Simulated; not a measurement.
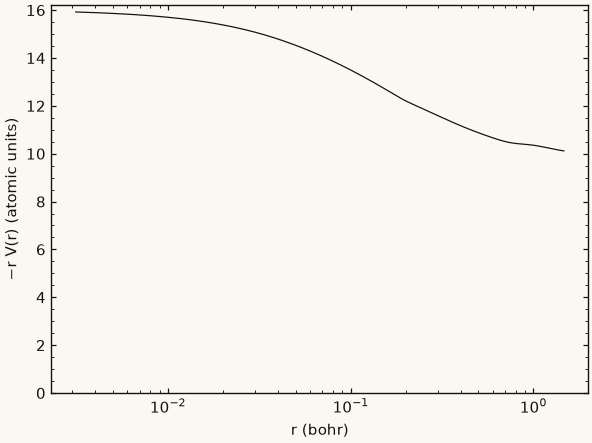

The plot shows the screened charge −r V(r) of the Kohn-Sham potential for an atom or ion. Theory: scalar-relativistic Kohn-Sham, PBEsol, spin-unpolarised, spherical densities, point nucleus (computed with the in-house radial solver).

Estimate the nuclear charge and the net charge, and name the species.

The curve was computed for S¹⁰⁺ (Z = 16) in [He] 2s2 2p2. Close to the nucleus it reaches 15.9, near the nuclear charge 16. It falls through 13, midway between the nuclear and the ionic charge, at r = 0.13 bohr, and stands at 10.12 at the end of the plot (r = 1.5 bohr); the net charge is +10. The exact potential would level off one unit above the net charge. The configuration can't be read off this curve.

Timing: the run behind this needed 0.06 s of wall time on one thread of Arm Neoverse N1. The host was shared with other jobs.
